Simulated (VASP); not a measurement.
## FeSi: structure and properties in VASP

How well does SCAN reproduce what experiment finds for FeSi? The cell is relaxed first, and properties follow on it. The steps: full relaxation (SCAN), density, ELF and potential (SCAN), band structure (SCAN), density of states (SCAN), volume scan with SCAN, fit for SCAN, optical spectrum (SCAN), field gradients at the nuclei (SCAN), band structure (HSE06) and bands along the symmetry lines (TB-mBJ). Left out of this account: 1 further run (phonons: its modes failed a check). The start is a computed cell from the Materials Project.

Main program and level: VASP 6.6.1; SCAN, spin-polarised from a ferromagnetic start; plane waves and PAW (Fe, Si), in the first sound run; inputs show where later runs differ.

Experimental background.

For FeSi, cubic B20 (earlier structure refinement), “Structural investigations on epsilon-FeGe at high pressure and low temperature” (2007, arxiv:cond-mat/0703031) quotes earlier work: lattice constant a (cubic lattice parameter a) 449.5 ± 0.2 pm [literature value quoted for comparison].

“Optical phonons in the reflectivity spectrum of FeSi” (1997, arxiv:cond-mat/9706155) reports for FeSi, cubic B20, by infrared reflectivity, Kramers-Kronig (floating-zone single crystal): band gap (optical gap from onset of absorption at low temperature) 70 meV [optical gap from low-temperature conductivity of a strongly correlated system (possible …].

Report form: the programs' logs are mostly left out.

## 1. The structure

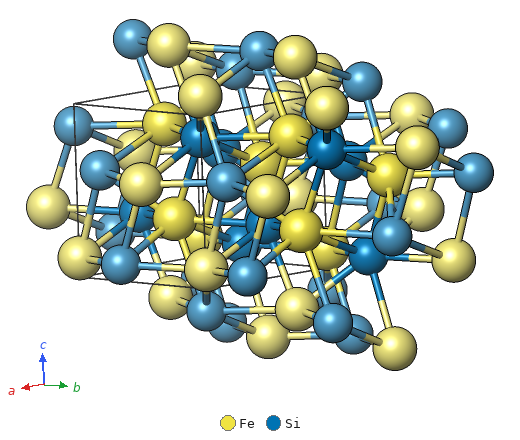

The starting structure, seen from a free direction (iron yellow, silicon blue). 1×2×1 cells are drawn. Some periodic images of atoms are drawn too.

## 2. Full relaxation (SCAN)

Properties are meant for the cell that this level of theory prefers, so cell and atoms are relaxed first (ISIF = 3) until forces and stress are small; EDIFFG sets the threshold. SCAN adds the kinetic-energy density; it is numerically more delicate than r2SCAN.

Input file INCAR:

```
SYSTEM = FeSi
PREC = Accurate
ENCUT = 400
EDIFF = 1E-06
NELM = 100
ISMEAR = 0
SIGMA = 0.05
LREAL = .FALSE.
ALGO = Normal
METAGGA = SCAN
LASPH = .TRUE.
NBANDS = 43
ISPIN = 2
MAGMOM = 3 3 3 3 0 0 0 0
LMAXMIX = 4
LORBIT = 11
LWAVE = .FALSE.
LCHARG = .FALSE.
KPAR = 4
IBRION = 2
NSW = 60
ISIF = 3
EDIFFG = -0.01
```

Input file POSCAR:

```
FeSi
1.0
    4.4022097900      0.0000000000      0.0000000000
    0.0000000000      4.4022097900      0.0000000000
    0.0000000000      0.0000000000      4.4022097900
Fe Si
4 4
Direct
    0.8630876900      0.6369123100      0.3630876900
    0.6369123100      0.3630876900      0.8630876900
    0.3630876900      0.8630876900      0.6369123100
    0.1369123100      0.1369123100      0.1369123100
    0.1586982700      0.3413017300      0.6586982700
    0.3413017300      0.6586982700      0.1586982700
    0.6586982700      0.1586982700      0.3413017300
    0.8413017300      0.8413017300      0.8413017300
```

Input file KPOINTS:

```
Automatic mesh
0
Gamma
5 5 5
0 0 0
```

PAW data sets: Fe and Si (PBE family, release 64).

Started as:

```bash
mpirun -np 4 vasp_std
```

Run time: 4.9 min. Hardware: 4 MPI ranks of Intel Xeon 6975P-C (Granite Rapids), shared host; peak memory 0.87 GiB.

The magnetic state follows from one typed start and may not be the lowest. The k-mesh is coarse for a metal. SCAN-type functionals tend to overstate the moments of itinerant magnets. The PAW data sets were made with PBE, which is usual practice but a small mismatch for other functionals. The run keeps the 12 symmetry operations of its start, so it cannot find a distortion of lower symmetry.

The steps of the relaxation:

| step | energy less that of the first step (eV) | largest force (eV/Å) | pressure (GPa) | volume (Å³) |
| --- | --- | --- | --- | --- |
| 1 | 0.0000 | 0.4256 | 3.19 | 85.31 |
| 2 | -0.0162 | 0.0482 | -4.68 | 87.96 |
| 3 | -0.0309 | 0.1868 | -1.71 | 86.91 |
| 4 | -0.0309 | 0.2050 | -1.32 | 86.78 |
| 5 | -0.0409 | 0.0806 | -0.18 | 86.24 |
| 6 | -0.0410 | 0.0773 | 0.28 | 86.03 |
| 7 | -0.0412 | 0.0780 | 0.12 | 86.10 |
| 8 | -0.0424 | 0.0343 | -0.15 | 86.14 |
| 9 | -0.0426 | 0.0227 | -0.23 | 86.15 |
| 10 | -0.0427 | 0.0098 | -0.36 | 86.17 |
| 11 | -0.0421 | 0.0114 | 0.46 | 85.86 |
| 12 | -0.0427 | 0.0046 | -0.03 | 86.05 |

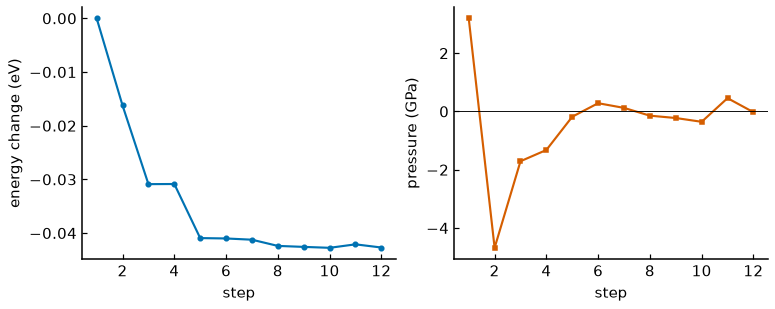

Energy and pressure along the relaxation.

| conventional cell, symmetrised | before | after | change |
| --- | --- | --- | --- |
| a (Å) | 4.402 | 4.415 | +0.3 % |
| b (Å) | 4.402 | 4.415 | +0.3 % |
| c (Å) | 4.402 | 4.415 | +0.3 % |
| volume (Å³/atom) | 10.66 | 10.76 | +0.9 % |

The atoms that moved most (Å, as changes of fractional coordinates times the final cell):

| atom | dx | dy | dz | length |
| --- | --- | --- | --- | --- |
| Si8 | 0.016 | 0.016 | 0.016 | 0.027 |
| Si7 | -0.016 | -0.016 | 0.016 | 0.027 |
| Si6 | 0.016 | -0.016 | -0.016 | 0.027 |
| Si5 | -0.016 | 0.016 | -0.016 | 0.027 |
| Fe4 | 0.014 | 0.014 | 0.014 | 0.024 |
| Fe3 | -0.014 | -0.014 | 0.014 | 0.024 |
| Fe2 | 0.014 | -0.014 | -0.014 | 0.024 |
| Fe1 | -0.014 | 0.014 | -0.014 | 0.024 |

The relaxed structure:

```xyz
8
Lattice="4.4148 0.0000 0.0000 0.0000 4.4148 0.0000 0.0000 0.0000 4.4148" Properties=species:S:1:pos:R:3 pbc="T T T"
Fe    3.7962    2.8260    1.5888
Fe    2.8260    1.5888    3.7962
Fe    1.5888    3.7962    2.8260
Fe    0.6186    0.6186    0.6186
Si    0.6851    1.5223    2.8925
Si    1.5223    2.8925    0.6851
Si    2.8925    0.6851    1.5223
Si    3.7298    3.7298    3.7298
```

Numbers from this step:

- electrons: 48
- bands: 43
- irreducible k-points: 11
- symmetry operations: 12
- free energy (TOTEN): -115.4856 eV
- energy at zero smearing: -115.4836 eV
- Fermi energy: 10.13 eV
- pressure: -0.02561 GPa
- moment of the cell, from the last line of the log: 4.143 μB
- metallic: yes
- SCF cycles over all ionic steps: 123

Spin moment in the PAW sphere by atom:

| atom | spin moment in the PAW sphere (μB) |
| --- | --- |
| Fe1 | 1.21 |
| Fe2 | 1.21 |
| Fe3 | 1.21 |
| Fe4 | 1.21 |
| Si5 | -0.09 |
| Si6 | -0.09 |
| Si7 | -0.09 |
| Si8 | -0.09 |

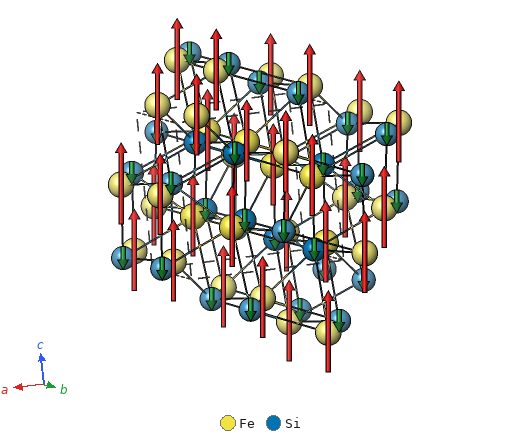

Spin moment in the PAW sphere as arrows, the longest 1.21 μB. Up and down stand for the sign. Arrows give size and sign along the axis of quantisation, drawn up and down the page. Each arrow also spans its atom, so small moments look longer than they are. The two directions have two colours. 1×2×1 cells are drawn. Some periodic images of atoms are drawn too.

It ends with a largest force of 0.005 eV/Å and a pressure of -0.03 GPa.

## 3. Density, ELF and potential (SCAN)

A single point on the relaxed cell gives a clean self-consistent state, with density, ELF and potential written out.

Changes to INCAR since step 2:

```diff
@@ -17,7 +17,5 @@
 LWAVE = .FALSE.
-LCHARG = .FALSE.
-KPAR = 4
-IBRION = 2
-NSW = 60
-ISIF = 3
-EDIFFG = -0.01
+LCHARG = .TRUE.
+ISIF = 2
+LELF = .TRUE.
+LVHAR = .TRUE.
```

Input file POSCAR:

```
FeSi
1.0
    4.4148076307      0.0000000000      0.0000000000
    0.0000000000      4.4148076307      0.0000000000
    0.0000000000      0.0000000000      4.4148076307
Fe Si
4 4
Direct
    0.8598900321      0.6401099679      0.3598900321
    0.6401099679      0.3598900321      0.8598900321
    0.3598900321      0.8598900321      0.6401099679
    0.1401099679      0.1401099679      0.1401099679
    0.1551726265      0.3448273735      0.6551726265
    0.3448273735      0.6551726265      0.1551726265
    0.6551726265      0.1551726265      0.3448273735
    0.8448273735      0.8448273735      0.8448273735
```

KPOINTS is that of step 2.

Started as:

```bash
mpirun -np 4 vasp_std
```

The job ended after 39 s (4 MPI ranks; peak memory 0.55 GiB).

With spin, VASP writes an ELF for each channel.

This step gave:

| Item | Value |
| --- | --- |
| SCF cycles | 19 |
| bands | 44 |
| free energy (TOTEN) | -115.4872 eV |
| energy at zero smearing | -115.4852 eV |
| pressure | -0.01999 GPa |

Valence electrons inside each PAW sphere by angular momentum. Sphere charges, by row:

| atom | s (e) | p (e) | d (e) | tot (e) |
| --- | --- | --- | --- | --- |
| Fe1 | 0.465 | 0.693 | 6.566 | 7.723 |
| Fe2 | 0.465 | 0.693 | 6.566 | 7.723 |
| Fe3 | 0.465 | 0.693 | 6.566 | 7.723 |
| Fe4 | 0.465 | 0.693 | 6.566 | 7.723 |
| Si5 | 0.73 | 0.92 | 0 | 1.651 |
| Si6 | 0.73 | 0.92 | 0 | 1.651 |
| Si7 | 0.73 | 0.92 | 0 | 1.651 |
| Si8 | 0.73 | 0.92 | 0 | 1.651 |

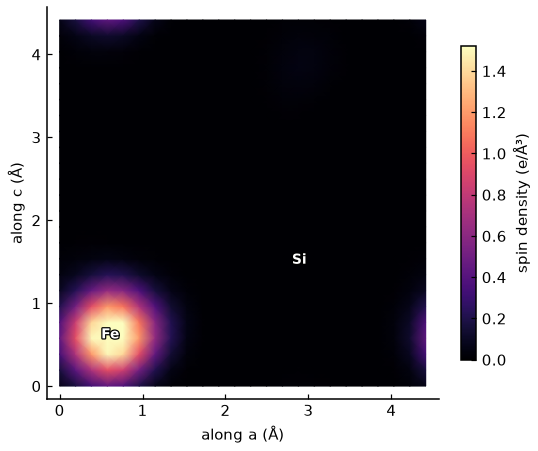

Spin density in the ac plane at fractional y = 0.140, with atoms of Fe and Si within 0.2 Å of it.

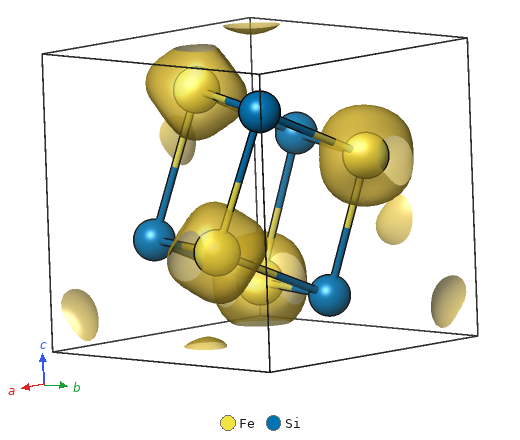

Surface of spin density = 0.21 e/Å³, which holds about 70 % of the integral of its size.

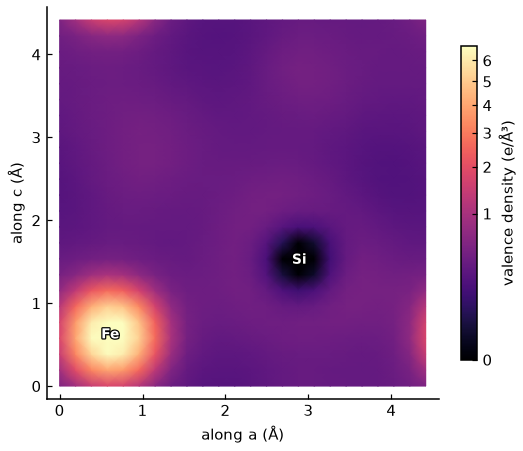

Valence density in the ac plane at fractional y = 0.140, with atoms of Fe and Si within 0.2 Å of it. It is the smooth field of the valence electrons, not physical close to the nuclei. The colour scale is stretched toward low values.

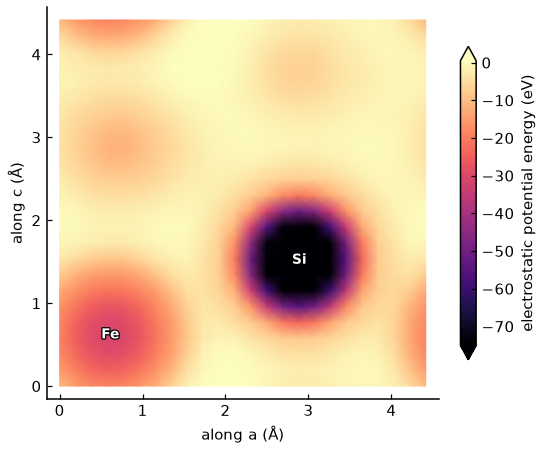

Electrostatic potential energy in the ac plane at fractional y = 0.140, with atoms of Fe and Si within 0.2 Å of it. With pseudopotentials it is smooth inside the atoms' cores, unlike the true potential.

In this run the pressure is -0.02 GPa, small enough to go on.

## 4. Band structure (SCAN)

The mesh alone shows little of the dispersion and can miss band extrema, so KPOINTS_OPT adds a path through the symmetry points after the self-consistent cycle.

Input file INCAR:

```
SYSTEM = FeSi
PREC = Accurate
ENCUT = 400
EDIFF = 1E-06
NELM = 100
ISMEAR = 0
SIGMA = 0.05
LREAL = .FALSE.
ALGO = Normal
METAGGA = SCAN
LASPH = .TRUE.
NBANDS = 51
ISPIN = 2
MAGMOM = 1.207 1.207 1.207 1.207 -0.087 -0.087 -0.087 -0.087
LMAXMIX = 4
LORBIT = 11
LWAVE = .FALSE.
LCHARG = .FALSE.
KPAR = 4
```

POSCAR is that of step 3.

KPOINTS is that of step 3.

Input file KPOINTS_OPT:

```
Line mode
12
Line-mode
Reciprocal
  0.00000000   0.00000000   0.00000000 GAMMA
  0.00000000   0.50000000   0.00000000 X

  0.00000000   0.50000000   0.00000000 X
  0.50000000   0.50000000   0.00000000 M

  0.50000000   0.50000000   0.00000000 M
  0.00000000   0.00000000   0.00000000 GAMMA

  0.00000000   0.00000000   0.00000000 GAMMA
  0.50000000   0.50000000   0.50000000 R

  0.50000000   0.50000000   0.50000000 R
  0.00000000   0.50000000   0.00000000 X

  0.50000000   0.50000000   0.00000000 M
  0.50000000   0.50000000   0.50000000 R
```

Started as:

```bash
mpirun -np 4 vasp_std
```

Run time: 2.5 min. Hardware: 4 MPI ranks; peak memory 1 GiB.

This step gave:

```
SCF cycles : 17
bands      : 51
pressure   : -0.02867 GPa
```

Spin up. Electronic bands along the path, in eV, zero at the Fermi level; # counts the bands kept:

| point | #22 | #23 | #24 | #25 | #26 | #27 | #28 | #29 |
| --- | --- | --- | --- | --- | --- | --- | --- | --- |
| Γ | -1.17 | -1.17 | -0.25 | -0.25 | -0.25 | 2.89 | 2.89 | 2.89 |
| X | -0.97 | -0.97 | -0.75 | -0.75 | 1.04 | 1.04 | 1.65 | 1.65 |
| M | -1.41 | -1.41 | -0.15 | -0.15 | 0.55 | 0.55 | 2.37 | 2.37 |
| Γ | -1.17 | -1.17 | -0.25 | -0.25 | -0.25 | 2.89 | 2.89 | 2.89 |
| R | -1.48 | -1.48 | -0.44 | -0.44 | -0.44 | -0.44 | 5.85 | 5.85 |
| X | -0.97 | -0.97 | -0.75 | -0.75 | 1.04 | 1.04 | 1.65 | 1.65 |
| jump to M | -1.41 | -1.41 | -0.15 | -0.15 | 0.55 | 0.55 | 2.37 | 2.37 |
| R | -1.48 | -1.48 | -0.44 | -0.44 | -0.44 | -0.44 | 5.85 | 5.85 |

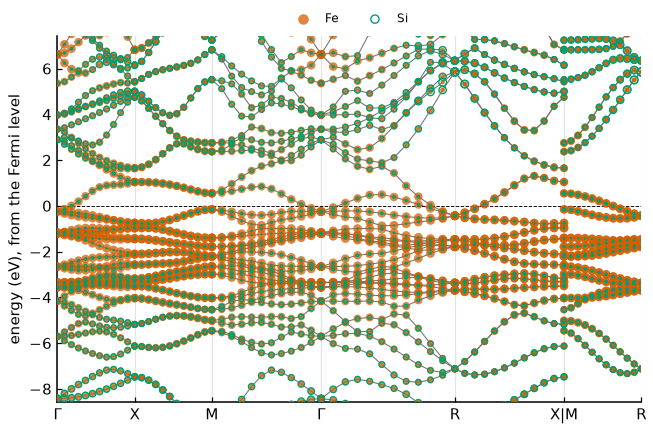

Electronic bands along the path; dots are coloured as in the legend, and their area grows with the weight.

Spin down. The electronic bands at the labelled points (eV, zero at the Fermi level; # counts the bands kept):

| point | #18 | #19 | #20 | #21 | #22 | #23 | #24 | #25 |
| --- | --- | --- | --- | --- | --- | --- | --- | --- |
| Γ | -1.97 | 0.12 | 0.12 | 0.12 | 0.42 | 0.42 | 1.54 | 1.54 |
| X | -0.93 | -0.93 | 0.01 | 0.01 | 0.40 | 0.40 | 1.05 | 1.05 |
| M | -0.84 | -0.84 | -0.77 | -0.77 | 0.08 | 0.08 | 1.39 | 1.39 |
| Γ | -1.97 | 0.12 | 0.12 | 0.12 | 0.42 | 0.42 | 1.54 | 1.54 |
| R | -0.40 | -0.40 | -0.36 | -0.36 | -0.36 | -0.36 | 1.29 | 1.29 |
| X | -0.93 | -0.93 | 0.01 | 0.01 | 0.40 | 0.40 | 1.05 | 1.05 |
| jump to M | -0.84 | -0.84 | -0.77 | -0.77 | 0.08 | 0.08 | 1.39 | 1.39 |
| R | -0.40 | -0.40 | -0.36 | -0.36 | -0.36 | -0.36 | 1.29 | 1.29 |

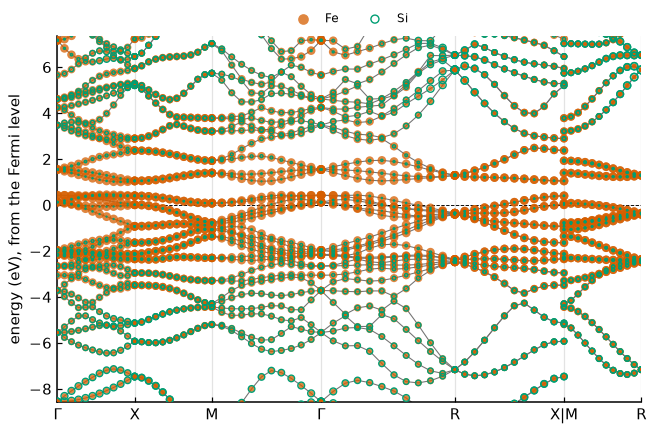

Electronic bands along the path; dots are coloured as in the legend, and their area grows with the weight.

There is no gap at this level.

Spin up: of the bands kept, 2 cross the Fermi level on this path. Spin down: of the bands kept, 5 cross the Fermi level on this path.

## 5. Density of states (SCAN)

A density of states needs more k-points than a total energy; ISMEAR = -5 takes tetrahedra, and LORBIT projects the states on the PAW spheres. The mesh is finer than in the run before.

Changes to INCAR since step 4:

```diff
@@ -5,3 +5,3 @@
 NELM = 100
-ISMEAR = 0
+ISMEAR = -5
 SIGMA = 0.05
@@ -19 +19,2 @@
 KPAR = 4
+NEDOS = 2001
```

POSCAR is that of step 4.

Input file KPOINTS:

```
Automatic mesh
0
Gamma
8 8 8
0 0 0
```

Started as:

```bash
mpirun -np 4 vasp_std
```

Run time: 2.6 min. Hardware: 4 MPI ranks; peak memory 1.2 GiB.

With tetrahedra the forces and stress of a metal are not exact derivatives of the energy.

Numbers from this step:

| Item | Value |
| --- | --- |
| SCF cycles | 19 |
| irreducible k-points | 45 |
| free energy (TOTEN) | -115.4798 eV |
| Fermi energy | 10.11 eV |
| pressure | -0.2695 GPa |
| moment of the cell, from the last line of the log | 4.050 μB |
| DOS at the Fermi level | 3.942 states/eV/cell |

The density of states has structure finer than the step of the table below, so its rows give means over 1 eV, whole bins alone (the curve runs from -12.0 to 3.99 eV). Peaks (eV: height): total up -3.2: 7.69, -2.9: 6.63, -2.0: 5.66, -1.7: 8.16; total down -2.3: 10.6, -1.7: 5.01, 0.1: 5.49, 1.3: 6.43; Fe d up -3.2: 5.41, -2.9: 4.59, -2.0: 4.85, -1.7: 7.21; Fe d down -2.3: 6.24, 0.1: 4.86, 1.1: 4.84, 1.3: 5.68; Si p up -5.2: 0.552, -4.7: 0.402, -4.3: 0.612, -2.9: 0.432.

States under -12.0 eV and over 4.0 eV are left out. The density of states by energy, zero at the Fermi level; means over each step; 7 of 12 lines; values in states/eV/cell:

| energy (eV) | total up | total down | Fe d up | Fe d down | Si p up | Si p down | Fe p up |
| --- | --- | --- | --- | --- | --- | --- | --- |
| -11 | 0.796 | 0.804 | 0.0304 | 0.0291 | 0.0325 | 0.0335 | 0.0805 |
| -10 | 0.400 | 0.392 | 0.0283 | 0.0279 | 0.0214 | 0.0272 | 0.0431 |
| -9 | 1.08 | 1.03 | 0.134 | 0.108 | 0.0866 | 0.0836 | 0.0904 |
| -8 | 0.679 | 0.608 | 0.134 | 0.0970 | 0.0506 | 0.0467 | 0.0523 |
| -7 | 0.965 | 0.786 | 0.204 | 0.118 | 0.149 | 0.134 | 0.0642 |
| -6 | 1.38 | 1.35 | 0.401 | 0.278 | 0.238 | 0.275 | 0.0966 |
| -5 | 1.87 | 1.45 | 0.766 | 0.379 | 0.283 | 0.281 | 0.146 |
| -4 | 3.50 | 1.73 | 2.19 | 0.674 | 0.316 | 0.292 | 0.204 |
| -3 | 5.36 | 2.90 | 3.80 | 1.50 | 0.277 | 0.345 | 0.303 |
| -2 | 4.51 | 4.75 | 3.80 | 3.18 | 0.123 | 0.301 | 0.111 |
| -1 | 3.78 | 3.13 | 3.29 | 2.58 | 0.0731 | 0.0921 | 0.107 |
| 0 | 1.16 | 4.06 | 0.921 | 3.57 | 0.0551 | 0.0542 | 0.0519 |
| 1 | 1.32 | 1.99 | 0.843 | 1.79 | 0.121 | 0.0494 | 0.0820 |
| 2 | 1.33 | 1.49 | 0.725 | 1.14 | 0.127 | 0.0904 | 0.0669 |
| 3 | 1.75 | 1.91 | 0.724 | 1.18 | 0.224 | 0.143 | 0.0930 |

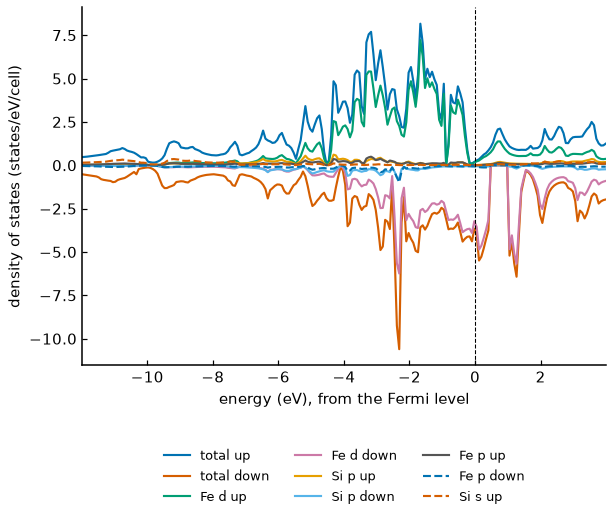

Density of states against energy. Down spins are drawn negative.

The finer mesh and the other smearing move the Fermi level by -0.02 eV from the 5×5×5 run, a small shift, which tests the Fermi level alone. Of the states within 0.3 eV of the Fermi level, the largest shares in the PAW spheres are Fe d 88 %. The rest lies in smaller channels or between the spheres.

(Part 1 of 3 ends here.)

[Lines on the potential files, build, host, timing and source positions are cut from VASP's logs without a mark.]

[Logs are printed without paths, hosts, clocks, repeated set-up lines and the standing remarks that a program may print on its own settings, such as how far it seeks lower states.]

[Hosts, paths, dates, database ids (printed as entryN), source tags and the programs' standing remarks are cut or masked in the printed files.]

[A measured line is paired with the nearest computed mode of its activity, which favours agreement.]

[In band tables of VASP the shares of atoms and orbitals are scaled to a sum of 1 inside the atoms' spheres.]
